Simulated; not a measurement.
# Charge state +1 of H_i (antibonding, by P) in BP (F-43m)

Aim: the structure, spin and electronic states of H_i (antibonding, by P) in BP (F-43m) with charge +1. The model is a cell of 54 host atoms with 1 H put in.

Method: plane-wave PAW DFT, PBE; relaxation and single points of a defect supercell at fixed charge in a uniform background.

**1. Starting point**

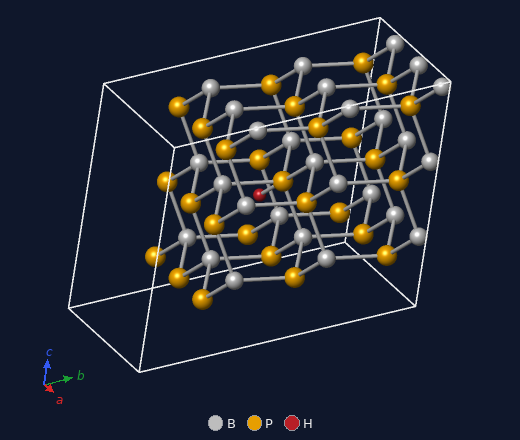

The cell as given, slightly off an axis (boron light grey, phosphorus orange, hydrogen red).

The cell holds 55 atoms: 27 B, 27 P and 1 H. Its edges and angles: a = 9.648 Å, b = 9.648 Å, c = 9.648 Å, α = 60.0°, β = 60.0°, γ = 60.0°. It derives from BP (space group F-43m). Nearest the centre at fractional (0.189, 0.523, 0.523): H55 at 0.00 Å, P10 at 1.44 Å, B17 at 2.01 Å, B29 at 2.01 Å, B33 at 2.01 Å, P46 at 2.21 Å, P8 at 2.21 Å, P4 at 2.21 Å. The cell carries charge +1.

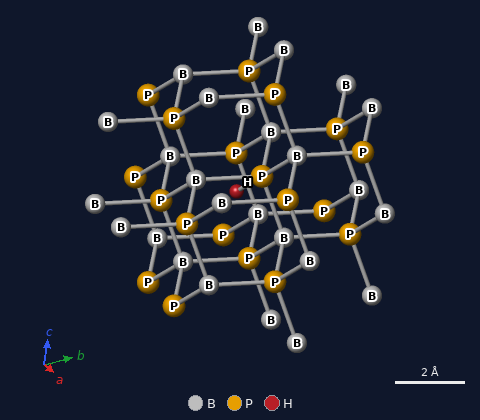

The atoms within 5 Å of the centre.

Screening for the image-charge correction: ε∞ = 9.31, ε0 = 9.42, computed on the host (DFPT, PBEsol, on the r2SCAN cell), and a cell off the functional's own equilibrium shifts the ionic part.

The cell's shortest repeat is 9.6 Å.

The total moment is held at 2 μB.

**2. Relaxation, PBE**

Each atom starts 0.05 Å or so off its site in a random direction: a symmetric start keeps its symmetry, and would miss off-centre moves and Jahn–Teller distortions. Forces are taken at the zone centre alone. The cell holds 1 electron fewer than the neutral one, with a uniform background that keeps it neutral on the whole. The moment is locked at 2 μB to get this spin state; other moments, where tried, are runs of their own.

Contents of qp1_M2.relax_smeared/input.yaml:

```yaml
crystal:
  lattice:
    - [0.0, 6.82214757, 6.82214757]
    - [6.82214757, 0.0, 6.82214757]
    - [6.82214757, 6.82214757, 0.0]
  atoms:
    - { symbol: B, position: [0.0, 0.0, 0.0] }
    - { symbol: P, position: [0.25, 0.25, 0.25] }
    - { symbol: B, position: [0.0, 0.0, 0.33333333] }
    - { symbol: P, position: [0.25, 0.25, 0.58333333] }
    - { symbol: B, position: [0.0, 0.0, 0.66666667] }
    - { symbol: P, position: [0.25, 0.25, 0.91666667] }
    - { symbol: B, position: [0.0, 0.33333333, 0.0] }
    - { symbol: P, position: [0.25, 0.58333333, 0.25] }
    - { symbol: B, position: [0.0, 0.33333333, 0.33333333] }
    - { symbol: P, position: [0.25, 0.58333333, 0.58333333] }
    - { symbol: B, position: [0.0, 0.33333333, 0.66666667] }
    - { symbol: P, position: [0.25, 0.58333333, 0.91666667] }
    - { symbol: B, position: [0.0, 0.66666667, 0.0] }
    - { symbol: P, position: [0.25, 0.91666667, 0.25] }
    - { symbol: B, position: [0.0, 0.66666667, 0.33333333] }
    - { symbol: P, position: [0.25, 0.91666667, 0.58333333] }
    - { symbol: B, position: [0.0, 0.66666667, 0.66666667] }
    - { symbol: P, position: [0.25, 0.91666667, 0.91666667] }
    - { symbol: B, position: [0.33333333, 0.0, 0.0] }
    - { symbol: P, position: [0.58333333, 0.25, 0.25] }
    - { symbol: B, position: [0.33333333, 0.0, 0.33333333] }
    - { symbol: P, position: [0.58333333, 0.25, 0.58333333] }
    - { symbol: B, position: [0.33333333, 0.0, 0.66666667] }
    - { symbol: P, position: [0.58333333, 0.25, 0.91666667] }
    - { symbol: B, position: [0.33333333, 0.33333333, 0.0] }
    - { symbol: P, position: [0.58333333, 0.58333333, 0.25] }
    - { symbol: B, position: [0.33333333, 0.33333333, 0.33333333] }
    - { symbol: P, position: [0.58333333, 0.58333333, 0.58333333] }
    - { symbol: B, position: [0.33333333, 0.33333333, 0.66666667] }
    - { symbol: P, position: [0.58333333, 0.58333333, 0.91666667] }
    - { symbol: B, position: [0.33333333, 0.66666667, 0.0] }
    - { symbol: P, position: [0.58333333, 0.91666667, 0.25] }
    - { symbol: B, position: [0.33333333, 0.66666667, 0.33333333] }
    - { symbol: P, position: [0.58333333, 0.91666667, 0.58333333] }
    - { symbol: B, position: [0.33333333, 0.66666667, 0.66666667] }
    - { symbol: P, position: [0.58333333, 0.91666667, 0.91666667] }
    - { symbol: B, position: [0.66666667, 0.0, 0.0] }
    - { symbol: P, position: [0.91666667, 0.25, 0.25] }
    - { symbol: B, position: [0.66666667, 0.0, 0.33333333] }
    - { symbol: P, position: [0.91666667, 0.25, 0.58333333] }
    - { symbol: B, position: [0.66666667, 0.0, 0.66666667] }
    - { symbol: P, position: [0.91666667, 0.25, 0.91666667] }
    - { symbol: B, position: [0.66666667, 0.33333333, 0.0] }
    - { symbol: P, position: [0.91666667, 0.58333333, 0.25] }
    - { symbol: B, position: [0.66666667, 0.33333333, 0.33333333] }
    - { symbol: P, position: [0.91666667, 0.58333333, 0.58333333] }
    - { symbol: B, position: [0.66666667, 0.33333333, 0.66666667] }
    - { symbol: P, position: [0.91666667, 0.58333333, 0.91666667] }
    - { symbol: B, position: [0.66666667, 0.66666667, 0.0] }
    - { symbol: P, position: [0.91666667, 0.91666667, 0.25] }
    - { symbol: B, position: [0.66666667, 0.66666667, 0.33333333] }
    - { symbol: P, position: [0.91666667, 0.91666667, 0.58333333] }
    - { symbol: B, position: [0.66666667, 0.66666667, 0.66666667] }
    - { symbol: P, position: [0.91666667, 0.91666667, 0.91666667] }
    - { symbol: H, position: [0.189277, 0.522611, 0.522611] }
  host:
    repeats: [3, 3, 3]
    atoms:
      - { symbol: B, position: [0.0, 0.0, 0.0] }
      - { symbol: P, position: [0.75, 0.75, 0.75] }
total_charge: 1
basis:
  ecutwfc: 420
  xc_grid: 2
hamiltonian:
  xc: pbe
  pseudopotentials: { kind: paw, paw: { folder: soft_1 } }
kpoints:
  mp_grid: { grid: [1, 1, 1] }
magnetization:
  spin_polarized: true
  initial_magnetization: 2
  spin_locking: { lock_magnetization: hard }
scf:
  occupations: { method: fermi_dirac, width: 0.01 }
  max_iter: 80
output:
  forces: true
  charged_corrections:
    epsilon: 9.31
    static_epsilon: 9.42
    defect_position: [0.189277, 0.522611, 0.522611]
relax:
  f_tol: 0.01
  max_steps: 80
  random_displacement: { amplitude: 0.05, seed: 8338 }
checkpoint:
  write: "../qp1_M2.relax_smeared.run"
  compress: false
  write_wavefunctions: true
  write_every: 100000
```

Started as:

```bash
> dft run input.yaml --threads 4 --pin off --max-ram 7536MiB --backend cpu --events-out ev --progress --plain --runs-dir out
```

Numbers of over 12 decimals in the logs are rounded to 6 here.

Log:

```text
[... repeated set-up lines and file paths are left out, and long positions are rounded to six places ...]
Engine: dft, aarch64-unknown-linux-gnu
Pseudopotentials: kind: paw
Pseudopotential: B, paw, valence charge 3, recommended cutoff 420 eV (normal), soft_1/B.paw
Pseudopotential: P, paw, valence charge 5, recommended cutoff 420 eV (normal), soft_1/P.paw
Pseudopotential: H, paw, valence charge 1, recommended cutoff 420 eV (normal), soft_1/H.paw
Functional definition: PBE
  parameter kappa = 0.804
  parameter beta = 0.066725
  exchange = pbe_x(kappa = kappa, mu = beta*pi^2/3)
  correlation = pbe_c(beta = beta)
Crystal: 55 atoms, lattice volume = 635.029 Å³
Basis set: ecut = 420 eV, 12339 PW (Γ), exchange–correlation on 144×144×144 points (8 copies of the dense FFT grid, shifted against one another)
Bands: 164, of which v1, the nominal top of the filled ones, is band 108 counted from 1 (107 counted from 0)
Symmetry: 1 space group operations
k-points: 1
Non-local potential: B, projectors of the file, l = 0: 2, l = 1: 2, l = 2: 1
Non-local potential: P, projectors of the file, l = 0: 2, l = 1: 2, l = 2: 1
Non-local potential: H, projectors of the file, l = 0: 2, l = 1: 1
PAW form: soft (Blöchl's): semilocal exchange-correlation on the pseudo side does not see the compensation charge
PAW one-centre angular grid: B, 110 points (default); XC on 64 Gauss nodes
PAW one-centre angular grid: P, 110 points (default); XC on 64 Gauss nodes
PAW one-centre angular grid: H, 110 points (default); XC on 64 Gauss nodes
Initial density: superposition of atomic densities (chi_scale 0.1, normalization cell)
Starting moments: Σ|m| = 2 μB on 55 of 55 sites
Initial wavefunctions: pseudopotential atomic-orbital guess
Functional: x = pbe(κ = 0.804, μ = 0.219515), c = pbe(β = 0.066725)
SCF iter   1: F=—  HF=-24660.905738 eV  |F-HF|=—  |Δ(HF+E_count)|=         —  Δρ=4.82e-2 (↑4.82e-2 ↓4.67e-2)  dr2=6.35e1  dr2_m=7.95e-2  M=2.000 μB ∫|m|=2.002 μB  β_m=0.30  ethr=3.10e-3  ⟨swp⟩=7.0  Hψ=1646  notcnv=0  defer=10
preconditioner: auto → Resta (q_TF=auto, 2.279 Å⁻¹)  ε∞=5.3  [insulator: Δε(μ)=0.120 eV  Ē_g=10.444 eV  σ=0.010 eV  W_gap=0.99  n_scr=136 (ndim 8)  ℏωp=21.7 eV  f_vac=0.000  D(μ)=0.50/eV (n_scr^D=0)  ε∞_Penn≈5.3]
spin=Collinear: Resta preconditioning applied to the charge; magnetization (m = ρ↑ − ρ↓) channel mixes plain (no charge-response kernel on spin).
SCF iter   2: F=—  HF=-24649.091977 eV  |F-HF|=—  |Δ(HF+E_count)|=    1.18e1  Δρ=3.25e-2 (↑3.25e-2 ↓3.13e-2)  dr2=2.74e1  dr2_m=3.67e-2  M=2.000 μB ∫|m|=2.012 μB  β_m=0.58  ethr=3.10e-3  ⟨swp⟩=2.0  Hψ=554  notcnv=0  defer=98
SCF iter   3: F=—  HF=-24640.724432 eV  |F-HF|=—  |Δ(HF+E_count)|=    8.37e0  Δρ=5.91e-3 (↑5.91e-3 ↓5.89e-3)  dr2=9.86e-1  dr2_m=2.65e-3  M=2.000 μB ∫|m|=2.074 μB  β_m=0.74  ethr=3.10e-3  ⟨swp⟩=3.0  Hψ=468  notcnv=0  defer=98
SCF iter   4: F=—  HF=-24640.673709 eV  |F-HF|=—  |Δ(HF+E_count)|=   5.07e-2  Δρ=1.62e-3 (↑1.18e-3 ↓1.62e-3)  dr2=6.86e-2  dr2_m=1.11e-3  M=2.000 μB ∫|m|=2.107 μB  β_m=0.76  ethr=4.57e-4  ⟨swp⟩=3.0  Hψ=606  notcnv=0  defer=98
SCF iter   5: F=—  HF=-24640.695901 eV  |F-HF|=—  |Δ(HF+E_count)|=   2.22e-2  Δρ=6.22e-4 (↑5.76e-4 ↓6.22e-4)  dr2=8.91e-3  dr2_m=5.51e-5  M=2.000 μB ∫|m|=2.108 μB  β_m=0.86  ethr=3.18e-5  ⟨swp⟩=3.0  Hψ=393  notcnv=0  defer=98
SCF iter   6: F=—  HF=-24640.705707 eV  |F-HF|=—  |Δ(HF+E_count)|=   9.81e-3  Δρ=1.36e-4 (↑1.32e-4 ↓1.36e-4)  dr2=3.42e-4  dr2_m=1.97e-6  M=2.000 μB ∫|m|=2.112 μB  β_m=0.93  ethr=4.13e-6  ⟨swp⟩=2.0  Hψ=460  notcnv=0  defer=98
SCF iter   7: F=—  HF=-24640.706649 eV  |F-HF|=—  |Δ(HF+E_count)|=   9.43e-4  Δρ=2.69e-5 (↑2.62e-5 ↓2.69e-5)  dr2=2.88e-5  dr2_m=9.65e-8  M=2.000 μB ∫|m|=2.113 μB  β_m=0.87  ethr=1.58e-7  ⟨swp⟩=2.5  Hψ=448  notcnv=0  defer=98
SCF iter   8: F=—  HF=-24640.706662 eV  |F-HF|=—  |Δ(HF+E_count)|=   1.25e-5  Δρ=5.54e-6 (↑5.10e-6 ↓5.54e-6)  dr2=6.67e-7  dr2_m=1.80e-8  M=2.000 μB ∫|m|=2.113 μB  β_m=0.94  ethr=1.16e-9  ⟨swp⟩=3.0  Hψ=1041  notcnv=0
SCF iter   9: F=-24640.706663 eV  HF=-24640.706663 eV  |F-HF|=3.46e-8  |Δ(HF+E_count)|=   1.20e-6  Δρ=1.98e-6 (↑1.45e-6 ↓1.98e-6)  dr2=8.84e-8  dr2_m=3.44e-9  M=2.000 μB ∫|m|=2.113 μB  ethr=3.09e-10  ⟨swp⟩=3.5  Hψ=715  notcnv=0
SCF 1 converged in 9 iterations: F = -24640.706663 eV  dr2 = 8.84e-8
  greatest PAW one-centre occupation: 0.758 electrons in one spin orbital (limit 2), on the P atom at site 45 (counted from 0), in its partial waves of l = 0
relax step   1: F+E_penalty+E_count = -24640.70666317 eV  Δ(F+E_penalty+E_count) = +0.000e0 eV  max|allowed force component| = 1.605e0 eV/Å  Δτ_max = 0.0000 Å  (9 SCF iters, dr2 threshold 2.50e-6 eV, accepted)
[... the SCF cycles and remarks between the steps are left out from here to the last step ...]
relax step   2: F+E_penalty+E_count = -24641.90261530 eV  Δ(F+E_penalty+E_count) = -1.196e0 eV  max|allowed force component| = 8.265e-1 eV/Å  Δτ_max = 0.1506 Å  (6 SCF iters, dr2 threshold 1.00e-4 eV, accepted)
relax step   3: F+E_penalty+E_count = -24642.29413211 eV  Δ(F+E_penalty+E_count) = -3.915e-1 eV  max|allowed force component| = 7.222e-1 eV/Å  Δτ_max = 0.2000 Å  (7 SCF iters, dr2 threshold 4.27e-5 eV, accepted)
relax step   4: F+E_penalty+E_count = -24642.35815487 eV  Δ(F+E_penalty+E_count) = -6.402e-2 eV  max|allowed force component| = 2.362e-1 eV/Å  Δτ_max = 0.1094 Å  (5 SCF iters, dr2 threshold 1.00e-4 eV, accepted)
relax step   5: F+E_penalty+E_count = -24642.35951476 eV  Δ(F+E_penalty+E_count) = -1.360e-3 eV  max|allowed force component| = 1.772e-1 eV/Å  Δτ_max = 0.0219 Å  (6 SCF iters, dr2 threshold 5.97e-6 eV, accepted)
relax step   6: F+E_penalty+E_count = -24642.38698897 eV  Δ(F+E_penalty+E_count) = -2.747e-2 eV  max|allowed force component| = 7.885e-2 eV/Å  Δτ_max = 0.0196 Å  (6 SCF iters, dr2 threshold 3.36e-6 eV, accepted)
relax step   7: F+E_penalty+E_count = -24642.39005332 eV  Δ(F+E_penalty+E_count) = -3.064e-3 eV  max|allowed force component| = 7.044e-2 eV/Å  Δτ_max = 0.0150 Å  (6 SCF iters, dr2 threshold 1.23e-6 eV, accepted)
relax step   8: F+E_penalty+E_count = -24642.40612119 eV  Δ(F+E_penalty+E_count) = -1.607e-2 eV  max|allowed force component| = 1.584e-1 eV/Å  Δτ_max = 0.0947 Å  (7 SCF iters, dr2 threshold 9.82e-7 eV, accepted)
relax step   9: F+E_penalty+E_count = -24642.40852825 eV  Δ(F+E_penalty+E_count) = -2.407e-3 eV  max|allowed force component| = 2.709e-1 eV/Å  Δτ_max = 0.0727 Å  (6 SCF iters, dr2 threshold 2.00e-5 eV, accepted)
relax step  10: F+E_penalty+E_count = -24642.41792841 eV  Δ(F+E_penalty+E_count) = -9.400e-3 eV  max|allowed force component| = 5.649e-2 eV/Å  Δτ_max = 0.0274 Å  (5 SCF iters, dr2 threshold 7.34e-5 eV, accepted)
relax step  11: F+E_penalty+E_count = -24642.41917267 eV  Δ(F+E_penalty+E_count) = -1.244e-3 eV  max|allowed force component| = 2.504e-2 eV/Å  Δτ_max = 0.0114 Å  (6 SCF iters, dr2 threshold 1.99e-7 eV, accepted)
relax step  12: F+E_penalty+E_count = -24642.41943207 eV  Δ(F+E_penalty+E_count) = -2.594e-4 eV  max|allowed force component| = 1.301e-2 eV/Å  Δτ_max = 0.0033 Å  (6 SCF iters, accepted)
relax step  13: F+E_penalty+E_count = -24642.36506737 eV  Δ(F+E_penalty+E_count) = +5.436e-2 eV  max|allowed force component| = 1.609e-1 eV/Å  Δτ_max = 0.0291 Å  (8 SCF iters, rejected (line search))
relax step  14: F+E_penalty+E_count = -24642.41957039 eV  Δ(F+E_penalty+E_count) = -1.383e-4 eV  max|allowed force component| = 1.011e-2 eV/Å  Δτ_max = 0.0050 Å  (7 SCF iters, accepted)
SCF iter   1: F=—  HF=-24642.419207 eV  |F-HF|=—  |Δ(HF+E_count)|=         —  Δρ=5.55e-5 (↑4.78e-5 ↓5.55e-5)  dr2=4.97e-5  dr2_m=9.91e-7  M=2.000 μB ∫|m|=2.102 μB  β_m=0.30  ethr=6.43e-7  ⟨swp⟩=5.0  Hψ=768  notcnv=0  defer=98
SCF iter   2: F=—  HF=-24642.419604 eV  |F-HF|=—  |Δ(HF+E_count)|=   3.97e-4  Δρ=4.05e-5 (↑3.47e-5 ↓4.05e-5)  dr2=2.40e-5  dr2_m=5.70e-7  M=2.000 μB ∫|m|=2.102 μB  β_m=0.65  ethr=2.30e-8  ⟨swp⟩=2.0  Hψ=383  notcnv=0  defer=98
SCF iter   3: F=—  HF=-24642.419600 eV  |F-HF|=—  |Δ(HF+E_count)|=   3.27e-6  Δρ=4.33e-6 (↑3.44e-6 ↓4.33e-6)  dr2=2.17e-7  dr2_m=1.78e-8  M=2.000 μB ∫|m|=2.102 μB  β_m=0.73  ethr=1.11e-8  ⟨swp⟩=2.0  Hψ=444  notcnv=0  defer=98
iter 4 did not close the SCF: its close was put off for a magnetic moment that had not settled (scf_convergence_deferred on its scf_iter line)
SCF iter   4: F=-24642.419600 eV  HF=-24642.419600 eV  |F-HF|=7.26e-9  |Δ(HF+E_count)|=   4.65e-8  Δρ=1.28e-6 (↑8.61e-7 ↓1.28e-6)  dr2=1.46e-8  dr2_m=2.31e-9  M=2.000 μB ∫|m|=2.102 μB  β_m=0.84  ethr=4.63e-11  ⟨swp⟩=4.5  Hψ=882  notcnv=0
SCF iter   5: F=-24642.419600 eV  HF=-24642.419600 eV  |F-HF|=3.24e-10  |Δ(HF+E_count)|=   9.97e-9  Δρ=2.41e-7 (↑2.41e-7 ↓2.29e-7)  dr2=1.01e-9  dr2_m=1.33e-10  M=2.000 μB ∫|m|=2.102 μB  ethr=6.77e-12  ⟨swp⟩=2.0  Hψ=783  notcnv=0
SCF 15 converged in 5 iterations: F = -24642.419600 eV  dr2 = 1.01e-9
relax step  15: F+E_penalty+E_count = -24642.41960048 eV  Δ(F+E_penalty+E_count) = -3.009e-5 eV  max|allowed force component| = 5.167e-3 eV/Å  Δτ_max = 0.0023 Å  (5 SCF iters, accepted)
NSCF: frozen V_eff on 1 k-points
the band table was solved once a step of the walk had ended and its energy, with any forces and stress, was formed, with the checks that follow a solve (2176 applications of the Hamiltonian). They found nothing against the state; [...]
SCF converged after 5 iterations
Magnetization: 2.0000 μB (109.0000 up, 107.0000 down)
Absolute magnetization: 2.1051 μB (∫|ρ↑−ρ↓|, with the PAW one-centre terms)
Spin contamination: 0.0009 ħ² per cell (⟨S²⟩ above its minimum at these occupations)
Per-site moments (μB) at R_I (Å): [(0.025487, 0.808254), (0.015063, 0.808084), (0.023129, 0.808092), [... 52 left out ...]
Free energy (F): -24642.419600 eV
Harris-Foulkes:  -24642.419600 eV  (|F-HF|=3.24e-10)
Internal energy: -24642.419596 eV  (E = F + TS)
E sigma→0 (E₀):  -24642.419598 eV
Entropy (-TS):   -0.000004 eV (-0.000 meV/atom)
Fermi energy:    9.325559 (↑ 9.932571, ↓ 9.259703) eV
--- Per-component energies (eV) ---
  E_band       = 610.444549
  E_kinetic    = 3296.662959
  E_local      = -1706.592205  (includes V_loc(G=0)·N_el)
  E_nonlocal   = 1062.665390
  E_hartree    = 481.577906
  E_xc         = -2884.810237
  E_vxc        = -2729.793959  (∫ρ·V_xc dr)
  E_paw        = -17179.600348  (= ΣΔE_a)
  E_vpaw       = -275.652664  (= ΣTr[D̂ρ^β])
  E_aug_tail   = -0.000798  (compensation charges beyond the density's cutoff)
  E_ewald      = -7712.322262
  E_smearing   = -0.000004  (= −TS)
  E_closure    = 0.000000  (closes the sum)
  E_deformation_potential = 16.169899  (in the stress; not in F)
  Σ components = -24642.419600   (vs F -24642.419600, Δ=0.00e0)
--- Forces (eV/Å), atoms counted from 1 ---
  atom   1  B      0.00232666    -0.00073971    -0.00030720
  atom   2  P     -0.00104311     0.00232650     0.00073951
  [... 1 atom left out ...]
  atom   4  P     -0.00214399     0.00143558     0.00085379
  [... 3 atoms left out ...]
  atom   8  P     -0.00181872     0.00151109     0.00188654
  [... 1 atom left out ...]
  atom  10  P     -0.00360644     0.00045586    -0.00150975
  atom  11  B      0.00254280    -0.00103743    -0.00192743
  [... 3 atoms left out ...]
  atom  15  B      0.00208673    -0.00256824    -0.00025561
  [... 1 atom left out ...]
  atom  17  B      0.00143951    -0.00095322    -0.00021201
  [... 11 atoms left out ...]
  atom  29  B      0.00207195    -0.00320514     0.00006113
  [... 3 atoms left out ...]
  atom  33  B      0.00280124    -0.00012019    -0.00276894
  [... 12 atoms left out ...]
  atom  46  P     -0.00390229     0.00194439     0.00190812
  [... 8 atoms left out ...]
  atom  55  H      0.00007757    -0.00014259    -0.00069838
  max |Σ_I F_I| component: 6.90e-6 eV/Å
--- Charged-cell corrections in eV (Makov–Payne, q = +1.000 e, ε = 9.420) ---
  F (periodic)     = -24642.419600  (uncorrected; the corrections below are reported, never added to it)
  E_corr1          = +0.256830  (monopole, q²α_M/2εL)
  F Makov-Payne    = -24642.162770  (F + E_corr1; no measured alignment; for a localised charge, not one spread in a band: unchecked)
  no potential alignment in this run, which stands beside a crystal: run the host's input off dft write-host-input, and read the two finished runs by dft place-levels (neither reads a slab, a wire or a sheet, whose cell leaves a vacuum)
--- Band table (eV) ---
  k-point 0 ↑: bands = ["-6.2299", "-4.5880", "-4.3145", "-4.3144", [... 156 left out ...] "16.5817", "17.3675", "17.3728", "17.3730"]
  k-point 0 ↓: bands = ["-6.1872", "-4.5422", "-4.2728", "-4.2727", [... 156 left out ...] "16.6256", "17.3993", "17.4045", "17.4048"]
--- Relaxed structure (15 steps of the walk, 14 accepted, 0 SCFs on fresh bases) ---
  F+E_penalty+E_count = -24642.41960048 eV   max|allowed force component| = 5.167e-3 eV/Å
  atoms:
    - { symbol: B, position: [0.002605, 0.000488, -0.001012] }
    - { symbol: P, position: [0.251205, 0.250706, 0.249201] }
    [... 1 atom left out ...]
    - { symbol: P, position: [0.247955, 0.259575, 0.580120] }
    [... 3 atoms left out ...]
    - { symbol: P, position: [0.247948, 0.581614, 0.258088] }
    [... 1 atom left out ...]
    - { symbol: P, position: [0.247981, 0.581651, 0.580140] }
    - { symbol: B, position: [0.001562, 0.333352, 0.666418] }
    [... 3 atoms left out ...]
    - { symbol: B, position: [0.001555, 0.667917, 0.331861] }
    [... 1 atom left out ...]
    - { symbol: B, position: [0.001569, 0.667921, 0.666420] }
    [... 11 atoms left out ...]
    - { symbol: B, position: [0.337465, 0.332428, 0.666947] }
    [... 3 atoms left out ...]
    - { symbol: B, position: [0.337466, 0.668447, 0.330926] }
    [... 12 atoms left out ...]
    - { symbol: P, position: [0.921756, 0.583008, 0.581508] }
    [... 8 atoms left out ...]
    - { symbol: H, position: [0.170186, 0.500195, 0.498676] }
```

Wall time 63 s (4 threads of Arm Neoverse V2, shared host); peak memory 1 GiB; 4 min of CPU time.

(Part 1 of 2 ends here.)

[Logs are printed without paths, hosts, clocks, repeated set-up lines and the standing remarks that a program may print on its own settings, such as how far it seeks lower states.]

[Hosts, paths, dates, database ids (printed as entryN), source tags and the programs' standing remarks are cut or masked in the printed files.]

[A defect's name tells the site on which it was built; relaxed atoms can leave that site.]

[For some hosts the program warned that the k-mesh of the response run may be too coarse for force constants and the static dielectric constant; such warnings are not shown here.]
